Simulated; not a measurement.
**Single-point calculation, with input and output: LaYCo8B2 (part 1 of 2)**

- system: LaYCo8B2 (P6/mmm, 12 atoms in the cell)
- method: DFT, PBEsol, plane waves, PAW, spin-polarised

The structure derives from a Materials Project entry. Figures and captions count atoms from 1; the log counts them from 0 in places.

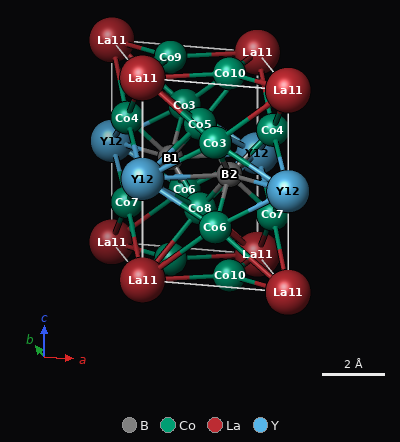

*The structure as given in the input (ball-and-stick view of the cell of the calculation, seen slightly off an axis; atoms are numbered from 1 in the order of the input). An atom can appear more than once, as a periodic image.*

Key numbers

| quantity | value |
| --- | --- |
| outcome | converged |
| space group (tolerance 0.01 Å) | P6/mmm (191) |
| electrons treated | 164 |
| free energy | −51009.0144 eV |
| Fermi energy | 16.880 eV |
| gap on the k-point mesh | none (metallic) |
| net moment of the cell | 6.75 μB |
| integrated absolute moment | 8.32 μB |
| pressure | 0.00 GPa |
| largest force (length of the vector) | under 0.001 eV/Å |
| hardware | 8 threads of Arm Neoverse V2, 24 GiB of memory available, shared host |
| wall time | 34 s (CPU time 4.3 min) |
| peak memory | 1.7 GiB |

Settings chosen away from the usual ones: basis.ecutrho_ratio set to 8.

Input
```yaml
crystal:
  lattice:
    - [4.9801751173, 0.0, 0.0]
    - [-2.4900875587, 4.3129581669, 0.0]
    - [0.0, 0.0, 6.7731274225]
  atoms:
    - { symbol: B, position: [0.3333333333, 0.6666666667, 0.5], spin: 0.2 }
    - { symbol: B, position: [0.6666666667, 0.3333333333, 0.5], spin: 0.2 }
    - { symbol: Co, position: [0.5, 0.0, 0.7093303964], spin: 0.2 }
    - { symbol: Co, position: [0.0, 0.5, 0.7093303964], spin: 0.2 }
    - { symbol: Co, position: [0.5, 0.5, 0.7093303964], spin: 0.2 }
    - { symbol: Co, position: [0.5, 0.0, 0.2906696036], spin: 0.2 }
    - { symbol: Co, position: [0.0, 0.5, 0.2906696036], spin: 0.2 }
    - { symbol: Co, position: [0.5, 0.5, 0.2906696036], spin: 0.2 }
    - { symbol: Co, position: [0.3333333333, 0.6666666667, 0.0], spin: 0.2 }
    - { symbol: Co, position: [0.6666666667, 0.3333333333, 0.0], spin: 0.2 }
    - { symbol: La, position: [0.0, 0.0, 0.0], spin: 0.2 }
    - { symbol: "Y", position: [0.0, 0.0, 0.5], spin: 0.2 }
basis:
  ecutwfc: 420
  ecutrho_ratio: 8
kpoints:
  mp_grid: { grid: [9, 9, 6] }
hamiltonian:
  xc: pbesol
scf:
  occupations: { method: gaussian, width: 0.05 }
  lower_state_search: "off"
output:
  forces: true
  eigenvalues: true
  stress: true
magnetization:
  spin_polarized: true
```

Run as:
```bash
dft run input.yaml --threads 8 --pin off --max-ram 14336MiB --backend cpu --events-out ev --progress --plain --runs-dir out
```

The program's output
```
Engine: dft, aarch64-unknown-linux-gnu
Pseudopotentials: kind: paw
Pseudopotential: B, paw, valence charge 3, recommended cutoff 420 eV (normal), B.paw
Pseudopotential: Co, paw, valence charge 17, recommended cutoff 420 eV (normal), Co.paw
Pseudopotential: La, paw, valence charge 11, recommended cutoff 420 eV (normal), La.paw
Pseudopotential: Y, paw, valence charge 11, recommended cutoff 420 eV (normal), Y.paw
Functional definition: PBEsol
  exchange = pbesol_x
  correlation = pbesol_c
Crystal: 12 atoms, lattice volume = 145.482 Å³
Basis set: ecut = 420 eV, 2837 PW (Γ), exchange–correlation on 96×96×144 points (8 copies of the dense FFT grid, shifted against one another)
Bands: 100, of which v1, the nominal top of the filled ones, is band 82 counted from 1 (81 counted from 0)
Symmetry: 24 space group operations
Space group: P6/mmm (ITA 191), of the structure as read, at distance tolerance 5.3e-5 Å
Magnetic group: BNS 191.233 (UNI 1463), of the structure as read, at distance tolerance 5.3e-5 Å
k-points: 48 of 486
Non-local potential: B, projectors of the file, l = 0: 2, l = 1: 2, l = 2: 1
Non-local potential: Co, projectors of the file, l = 0: 3, l = 1: 2, l = 2: 3, l = 3: 1
Non-local potential: La, projectors of the file, l = 0: 3, l = 1: 2, l = 2: 2, l = 3: 3
Non-local potential: Y, projectors of the file, l = 0: 3, l = 1: 2, l = 2: 2, l = 3: 1
PAW form: soft (Blöchl's): semilocal exchange-correlation on the pseudo side does not see the compensation charge
PAW frozen core: B, regenerated for the run's functional, and the local potential with it (the file was generated under x = pbe(κ = 0.804, μ = 0.2195149727645171), c = pbe(β = 0.06672455060314922))
PAW frozen core: Co, regenerated for the run's functional, and the local potential with it (the file was generated under x = pbe(κ = 0.804, μ = 0.2195149727645171), c = pbe(β = 0.06672455060314922))
PAW frozen core: La, regenerated for the run's functional, and the local potential with it (the file was generated under x = pbe(κ = 0.804, μ = 0.2195149727645171), c = pbe(β = 0.06672455060314922))
PAW frozen core: Y, regenerated for the run's functional, and the local potential with it (the file was generated under x = pbe(κ = 0.804, μ = 0.2195149727645171), c = pbe(β = 0.06672455060314922))
PAW one-centre angular grid: B, 110 points (default); XC on 64 Gauss nodes
PAW one-centre angular grid: Co, 590 points (default); XC on 64 Gauss nodes
PAW one-centre angular grid: La, 590 points (default); XC on 64 Gauss nodes
PAW one-centre angular grid: Y, 590 points (default); XC on 64 Gauss nodes
Initial density: superposition of atomic densities (chi_scale 0.1, normalization cell, long waves kept (reshape's long-wave potential 0.00 eV rms))
Starting moments: Σ|m| = 2.4 μB on 12 of 12 sites
Initial wavefunctions: pseudopotential atomic-orbital guess
Functional: x = pbesol(κ = 0.804, μ = 0.12345679012345678), c = pbesol(β = 0.046)
SCF iter   1: F=—  HF=-51012.689584 eV  |F-HF|=—  |Δ(HF+E_count)|=         —  Δρ=9.62e-2 (↑9.05e-2 ↓9.62e-2)  dr2=3.18e1  dr2_m=8.02e-2  M=1.666 μB ∫|m|=1.698 μB  β_m=0.30  ethr=3.10e-3  ⟨swp⟩=4.8  Hψ=31502  notcnv=0  defer=18
preconditioner: auto → Kerker (q_TF=auto, 2.783 Å⁻¹)  [metal: Δε(μ)=0.002 eV  Ē_g=6.502 eV  σ=0.050 eV  W_gap=0.02  n_scr=54 (ndim 8)  ℏωp=30.2 eV  f_vac=0.000  D(μ)=20.47/eV (n_scr^D=298)]
spin=Collinear: Kerker preconditioning applied to the charge; magnetization (m = ρ↑ − ρ↓) channel mixes plain (no charge-response kernel on spin).
SCF iter   2: F=—  HF=-51009.285440 eV  |F-HF|=—  |Δ(HF+E_count)|=    3.40e0  Δρ=3.90e-2 (↑3.35e-2 ↓3.90e-2)  dr2=5.63e0  dr2_m=4.04e-1  M=2.055 μB ∫|m|=2.096 μB  β_m=0.30  ethr=3.10e-3  ⟨swp⟩=2.9  Hψ=19973  notcnv=0  defer=966
SCF iter   3: F=—  HF=-51008.976016 eV  |F-HF|=—  |Δ(HF+E_count)|=   3.09e-1  Δρ=3.93e-2 (↑3.83e-2 ↓3.93e-2)  dr2=7.58e0  dr2_m=2.61e-2  M=1.741 μB ∫|m|=1.871 μB  β_m=0.30  ethr=3.10e-3  ⟨swp⟩=2.1  Hψ=13891  notcnv=0  defer=882
SCF iter   4: F=—  HF=-51008.767019 eV  |F-HF|=—  |Δ(HF+E_count)|=   2.09e-1  Δρ=4.03e-2 (↑1.39e-2 ↓4.03e-2)  dr2=3.20e0  dr2_m=5.86e-1  M=2.479 μB ∫|m|=2.581 μB  β_m=0.30  ethr=3.10e-3  ⟨swp⟩=2.0  Hψ=10342  notcnv=0  defer=882
SCF iter   5: F=—  HF=-51008.711690 eV  |F-HF|=—  |Δ(HF+E_count)|=   5.53e-2  Δρ=2.27e-2 (↑2.27e-2 ↓1.01e-2)  dr2=4.67e-1  dr2_m=2.99e-1  M=2.573 μB ∫|m|=2.736 μB  β_m=0.30  ethr=1.95e-3  ⟨swp⟩=2.1  Hψ=15054  notcnv=0  defer=883
SCF iter   6: F=—  HF=-51008.673439 eV  |F-HF|=—  |Δ(HF+E_count)|=   3.83e-2  Δρ=1.84e-2 (↑1.84e-2 ↓1.47e-2)  dr2=9.51e-2  dr2_m=3.56e-1  M=2.861 μB ∫|m|=3.059 μB  β_m=0.30  ethr=2.85e-4  ⟨swp⟩=2.0  Hψ=10354  notcnv=0  defer=884
SCF iter   7: F=—  HF=-51008.660052 eV  |F-HF|=—  |Δ(HF+E_count)|=   1.34e-2  Δρ=1.74e-2 (↑1.62e-2 ↓1.74e-2)  dr2=8.04e-3  dr2_m=3.71e-1  M=3.125 μB ∫|m|=3.371 μB  β_m=0.30  ethr=5.80e-5  ⟨swp⟩=2.0  Hψ=17373  notcnv=0  defer=884
SCF iter   8: F=—  HF=-51008.700888 eV  |F-HF|=—  |Δ(HF+E_count)|=   4.08e-2  Δρ=2.21e-2 (↑1.64e-2 ↓2.21e-2)  dr2=5.56e-2  dr2_m=4.92e-1  M=3.476 μB ∫|m|=3.772 μB  β_m=0.30  ethr=4.90e-6  ⟨swp⟩=2.0  Hψ=17432  notcnv=0  defer=884
SCF iter   9: F=—  HF=-51008.735433 eV  |F-HF|=—  |Δ(HF+E_count)|=   3.45e-2  Δρ=2.37e-2 (↑1.74e-2 ↓2.37e-2)  dr2=9.12e-2  dr2_m=5.58e-1  M=3.808 μB ∫|m|=4.161 μB  β_m=0.30  ethr=4.90e-6  ⟨swp⟩=2.0  Hψ=12364  notcnv=0  defer=884
SCF iter  10: F=—  HF=-51008.770970 eV  |F-HF|=—  |Δ(HF+E_count)|=   3.55e-2  Δρ=2.51e-2 (↑1.76e-2 ↓2.51e-2)  dr2=1.56e-1  dr2_m=5.92e-1  M=4.127 μB ∫|m|=4.543 μB  β_m=0.30  ethr=4.90e-6  ⟨swp⟩=2.0  Hψ=12459  notcnv=0  defer=883
SCF iter  11: F=—  HF=-51008.814150 eV  |F-HF|=—  |Δ(HF+E_count)|=   4.32e-2  Δρ=2.72e-2 (↑1.88e-2 ↓2.72e-2)  dr2=4.22e-1  dr2_m=6.45e-1  M=4.455 μB ∫|m|=4.936 μB  β_m=0.30  ethr=4.90e-6  ⟨swp⟩=2.0  Hψ=17465  notcnv=0  defer=878
SCF iter  12: F=—  HF=-51008.881577 eV  |F-HF|=—  |Δ(HF+E_count)|=   6.74e-2  Δρ=3.76e-2 (↑1.98e-2 ↓3.76e-2)  dr2=1.53e0  dr2_m=8.80e-1  M=4.920 μB ∫|m|=5.457 μB  β_m=1.00  ethr=4.90e-6  ⟨swp⟩=2.1  Hψ=17697  notcnv=0  defer=877
SCF iter  13: F=—  HF=-51008.841966 eV  |F-HF|=—  |Δ(HF+E_count)|=   3.96e-2  Δρ=2.30e-2 (↑1.36e-2 ↓2.30e-2)  dr2=1.69e0  dr2_m=1.34e-1  M=5.382 μB ∫|m|=6.040 μB  β_m=1.00  ethr=4.90e-6  ⟨swp⟩=3.0  Hψ=20949  notcnv=0  defer=879
SCF iter  14: F=—  HF=-51008.887915 eV  |F-HF|=—  |Δ(HF+E_count)|=   4.59e-2  Δρ=2.76e-2 (↑1.63e-2 ↓2.76e-2)  dr2=2.86e0  dr2_m=1.08e-1  M=5.761 μB ∫|m|=6.512 μB  β_m=0.30  ethr=4.90e-6  ⟨swp⟩=2.0  Hψ=16978  notcnv=0  defer=874
Mixer restart at iter 14: flushing history
spin-set hold released at iteration 14 (site moments contracting): the magnetisation degrees of freedom join the quasi-Newton model from the next iteration; the mixer history was flushed
SCF iter  15: F=—  HF=-51009.345849 eV  |F-HF|=—  |Δ(HF+E_count)|=   4.58e-1  Δρ=9.31e-2 (↑2.01e-2 ↓9.31e-2)  dr2=1.65e1  dr2_m=1.90e0  M=5.044 μB ∫|m|=5.901 μB  β_m=0.13  ethr=4.90e-6  ⟨swp⟩=3.6  Hψ=26673  notcnv=0  defer=880  recentre
SCF iter  16: F=—  HF=-51008.882768 eV  |F-HF|=—  |Δ(HF+E_count)|=   4.63e-1  Δρ=1.34e-2 (↑1.16e-2 ↓1.34e-2)  dr2=8.88e-1  dr2_m=4.61e-2  M=5.688 μB ∫|m|=6.489 μB  β_m=0.08  ethr=4.90e-6  ⟨swp⟩=3.1  Hψ=25328  notcnv=0  defer=940
SCF iter  17: F=—  HF=-51008.913925 eV  |F-HF|=—  |Δ(HF+E_count)|=   3.12e-2  Δρ=8.69e-3 (↑6.44e-3 ↓8.69e-3)  dr2=2.15e-2  dr2_m=6.75e-2  M=5.679 μB ∫|m|=6.553 μB  β_m=0.10  ethr=4.90e-6  ⟨swp⟩=2.3  Hψ=17105  notcnv=0  defer=940
SCF iter  18: F=—  HF=-51008.961050 eV  |F-HF|=—  |Δ(HF+E_count)|=   4.71e-2  Δρ=7.55e-3 (↑7.55e-3 ↓7.41e-3)  dr2=7.69e-3  dr2_m=7.09e-2  M=5.892 μB ∫|m|=6.877 μB  β_m=0.34  ethr=4.90e-6  ⟨swp⟩=2.2  Hψ=17190  notcnv=0  defer=940
SCF iter  19: F=—  HF=-51008.999548 eV  |F-HF|=—  |Δ(HF+E_count)|=   3.85e-2  Δρ=8.84e-3 (↑5.84e-3 ↓8.84e-3)  dr2=4.24e-2  dr2_m=6.51e-2  M=6.293 μB ∫|m|=7.537 μB  β_m=0.69  ethr=4.69e-6  ⟨swp⟩=2.5  Hψ=17234  notcnv=0  defer=940
SCF iter  20: F=—  HF=-51009.034334 eV  |F-HF|=—  |Δ(HF+E_count)|=   3.48e-2  Δρ=9.37e-3 (↑7.71e-3 ↓9.37e-3)  dr2=2.58e-1  dr2_m=2.10e-2  M=6.483 μB ∫|m|=7.917 μB  β_m=0.46  ethr=4.69e-6  ⟨swp⟩=2.2  Hψ=18157  notcnv=0  defer=924  recentre
SCF iter  21: F=—  HF=-51009.013373 eV  |F-HF|=—  |Δ(HF+E_count)|=   2.10e-2  Δρ=3.88e-3 (↑1.18e-3 ↓3.88e-3)  dr2=1.64e-2  dr2_m=7.68e-3  M=6.597 μB ∫|m|=8.058 μB  β_m=0.71  ethr=4.69e-6  ⟨swp⟩=2.0  Hψ=18105  notcnv=0  defer=928
SCF iter  22: F=—  HF=-51009.014441 eV  |F-HF|=—  |Δ(HF+E_count)|=   1.07e-3  Δρ=1.58e-3 (↑5.41e-4 ↓1.58e-3)  dr2=2.80e-3  dr2_m=1.36e-3  M=6.748 μB ∫|m|=8.317 μB  β_m=0.85  ethr=4.69e-6  ⟨swp⟩=2.0  Hψ=12570  notcnv=0  defer=920
SCF iter  23: F=—  HF=-51009.014441 eV  |F-HF|=—  |Δ(HF+E_count)|=   1.30e-7  Δρ=2.70e-4 (↑2.70e-4 ↓2.11e-4)  dr2=1.52e-4  dr2_m=2.80e-5  M=6.739 μB ∫|m|=8.297 μB  β_m=0.83  ethr=1.71e-6  ⟨swp⟩=1.8  Hψ=12123  notcnv=0  defer=920
SCF iter  24: F=—  HF=-51009.014514 eV  |F-HF|=—  |Δ(HF+E_count)|=   7.29e-5  Δρ=1.26e-3 (↑2.29e-4 ↓1.26e-3)  dr2=3.21e-3  dr2_m=3.65e-4  M=6.741 μB ∫|m|=8.304 μB  β_m=0.83  ethr=9.29e-8  ⟨swp⟩=2.0  Hψ=16511  notcnv=0  defer=920
SCF iter  25: F=—  HF=-51009.014496 eV  |F-HF|=—  |Δ(HF+E_count)|=   1.85e-5  Δρ=1.05e-3 (↑2.31e-4 ↓1.05e-3)  dr2=2.32e-3  dr2_m=2.34e-4  M=6.746 μB ∫|m|=8.313 μB  β_m=0.87  ethr=9.29e-8  ⟨swp⟩=1.1  Hψ=8760  notcnv=0  defer=920
SCF iter  26: F=—  HF=-51009.014440 eV  |F-HF|=—  |Δ(HF+E_count)|=   5.54e-5  Δρ=1.27e-4 (↑4.11e-5 ↓1.27e-4)  dr2=3.52e-5  dr2_m=3.37e-6  M=6.748 μB ∫|m|=8.313 μB  β_m=0.88  ethr=9.29e-8  ⟨swp⟩=2.0  Hψ=11723  notcnv=0  defer=920
SCF iter  27: F=—  HF=-51009.014422 eV  |F-HF|=—  |Δ(HF+E_count)|=   1.85e-5  Δρ=2.21e-5 (↑5.69e-6 ↓2.21e-5)  dr2=1.13e-6  dr2_m=1.01e-7  M=6.749 μB ∫|m|=8.316 μB  β_m=0.84  ethr=2.15e-8  ⟨swp⟩=1.4  Hψ=8996  notcnv=0  defer=920
SCF iter  28: F=—  HF=-51009.014422 eV  |F-HF|=—  |Δ(HF+E_count)|=   1.49e-8  Δρ=8.66e-6 (↑3.32e-6 ↓8.66e-6)  dr2=2.07e-7  dr2_m=1.18e-8  M=6.750 μB ∫|m|=8.316 μB  β_m=0.72  ethr=6.87e-10  ⟨swp⟩=1.9  Hψ=9124  notcnv=0  defer=920
SCF iter  29: F=-51009.014422 eV  HF=-51009.014422 eV  |F-HF|=2.20e-8  |Δ(HF+E_count)|=   5.10e-9  Δρ=2.46e-6 (↑2.08e-6 ↓2.46e-6)  dr2=2.37e-8  dr2_m=7.31e-10  M=6.750 μB ∫|m|=8.316 μB  ethr=6.10e-11  ⟨swp⟩=9.0  Hψ=40872  notcnv=0
SCF 1 converged in 29 iterations: F = -51009.014422 eV  dr2 = 2.37e-8
  greatest PAW one-centre occupation: 1.001 electrons in one spin orbital (limit 2), on the Co atom at site 9 (counted from 0), in its partial waves of l = 1
```
